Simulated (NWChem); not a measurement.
# M06-2X/3-21G run of CH4O (methanol)

Aim: the vertical ionisation energy of CH4O (methanol) at M06-2X/3-21G, from 2 runs. 

Program for the calculation: NWChem 7.3.0.

**Measured values to compare with.**

NIST CCCBDB quotes, for the gas: vertical ionisation energy 10.96 eV; dipole moment 1.7 D.

How close the calculation comes is told below.

## 1. The structure to begin with

CH4O has 6 atoms, charge 0, and is taken as a singlet. SMILES: `CO`. The coordinates come from a PBE0-D4/def2-TZVP relaxation.

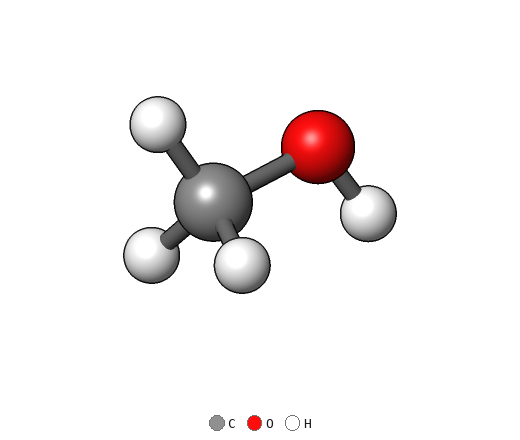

The structure, seen from a chosen angle (carbon grey, oxygen red, hydrogen white).

## 2. The energy at M06-2X/3-21G

Contents of ch4o.nw:

```
start ch4o
title "CH4O"
memory total 2200 mb

geometry units angstroms noautosym nocenter noautoz
   C     -0.088400    -0.207400    -0.275700
   O     -0.165000     0.316500     1.030100
   H     -0.864700    -0.968400    -0.360900
   H      0.878800    -0.683600    -0.479200
   H     -0.272700     0.554400    -1.043400
   H      0.512100     0.988500     1.129100
end

basis spherical bse
   * library 3-21G
end

dft
   xc m06-2x
   grid fine
   convergence energy 1e-08
   iterations 100
   mulliken
   noprint "final vectors analysis"
end

task dft energy
```

The run is started by

```bash
nwchem ch4o.nw > ch4o.out
```

Standard output:

```text
[...]
          Wavefunction type:  closed shell.
          No. of atoms     :     6
          No. of electrons :    18
[...]
          Charge           :     0
          Spin multiplicity:     1
[...]
          AO basis - number of functions:    26
[...]
              XC Information
              --------------
                       M06-2X Method XC Functional
                     Hartree-Fock (Exact) Exchange  0.540
                        M06-2X Exchange Functional  1.000
                      M06-2X Correlation Potential  1.000
[...]
 d= 0,ls=0.0,diis     1   -114.9731746652 -1.55D+02  2.27D-02  3.05D-01     0.7
[...]
 d= 0,ls=0.0,diis     8   -115.0110898047 -2.07D-10  5.32D-07  4.03D-10     4.0
         Total DFT energy =     -115.011089804686
      One electron energy =     -236.391856751819
           Coulomb energy =       96.349721337290
    Exchange-Corr. energy =      -15.426959927189
 Nuclear repulsion energy =       40.458005537033
[...]
      Total Density - Mulliken Population Analysis
     ---------------------------------------------
    Atom       Charge   Shell Charges
 -----------   ------   -------------------------------------------------------
    1 C    6     6.31   1.99  0.38  1.63  1.00  1.32
    2 O    8     8.60   1.99  0.42  2.12  1.48  2.60
    3 H    1     0.79   0.48  0.31
    4 H    1     0.83   0.48  0.35
    5 H    1     0.83   0.48  0.35
    6 H    1     0.64   0.44  0.20
[...]
```

Wall time 4.8 s (1 thread of Intel Xeon Platinum 8175M at 2.50GHz (Skylake/Cascade Lake), shared host); peak memory 0.11 GiB.

## 3. The doublet cation

Contents of mol.nw:

```
start mol
title "CH4O"
memory stack 880 mb heap 220 mb global 1100 mb
charge 1

geometry noautosym nocenter noautoz
   C    -0.088400   -0.207400   -0.275700
   O    -0.165000    0.316500    1.030100
   H    -0.864700   -0.968400   -0.360900
   H     0.878800   -0.683600   -0.479200
   H    -0.272700    0.554400   -1.043400
   H     0.512100    0.988500    1.129100
end

basis spherical bse
   * library 3-21G
end

dft
   xc m06-2x
   mult 2
   grid fine
   convergence energy 1e-08
   iterations 100
   mulliken
   noprint "final vectors analysis"
end

task dft
```

The run is started by

```bash
nwchem mol.nw > mol.out
```

Standard output:

```text
[...]
          Wavefunction type:  spin polarized.
          No. of atoms     :     6
          No. of electrons :    17
[...]
          Charge           :     1
          Spin multiplicity:     2
[...]
          AO basis - number of functions:    26
[...]
              XC Information
              --------------
                       M06-2X Method XC Functional
                     Hartree-Fock (Exact) Exchange  0.540
                        M06-2X Exchange Functional  1.000
                      M06-2X Correlation Potential  1.000
[...]
 d= 0,ls=0.0,diis     1   -114.4351192656 -1.55D+02  2.26D-02  3.87D-01     0.9
[...]
 d= 0,ls=0.0,diis    11   -114.6207572498 -3.16D-09  9.92D-07  5.47D-10     8.1
[...]
         Total DFT energy =     -114.620757249838
      One electron energy =     -229.698431504576
           Coulomb energy =       89.612122858956
    Exchange-Corr. energy =      -14.992454141251
 Nuclear repulsion energy =       40.458005537033
[...]
      Total Density - Mulliken Population Analysis
     ---------------------------------------------
    Atom       Charge   Shell Charges
 -----------   ------   -------------------------------------------------------
    1 C    6     6.45   1.99  0.39  1.64  1.07  1.36
    2 O    8     8.19   1.99  0.46  2.04  1.50  2.20
    3 H    1     0.63   0.46  0.17
    4 H    1     0.62   0.43  0.18
    5 H    1     0.62   0.43  0.18
    6 H    1     0.50   0.41  0.09
[...]
      <S2> =      0.7532 (Exact =     0.7500)
[...]
```

Run time: 8.7 s. Hardware: 1 thread of Intel Xeon Platinum 8175M at 2.50GHz (Skylake/Cascade Lake), shared host; peak memory 0.11 GiB.

## 4. What came out

At M06-2X/3-21G:

```
                                          quantity          value
                        singlet CH4O: total energy  -115.01109 Eh
                       singlet CH4O: dipole moment         1.91 D
                      doublet cation: total energy  -114.62076 Eh
                              doublet cation: ⟨S²⟩          0.753
vertical ionisation energy (to the doublet cation)      10.621 eV
```

The vertical ionisation energy comes to 10.62 eV (245 kcal/mol). The measured vertical value is 10.96 eV (NIST CCCBDB): this level is 0.34 eV (3 %) too low. At M06-2X/3-21G: The measured dipole moment is 1.70 D (NIST CCCBDB); the computed value is 0.21 D (13 %) too high.
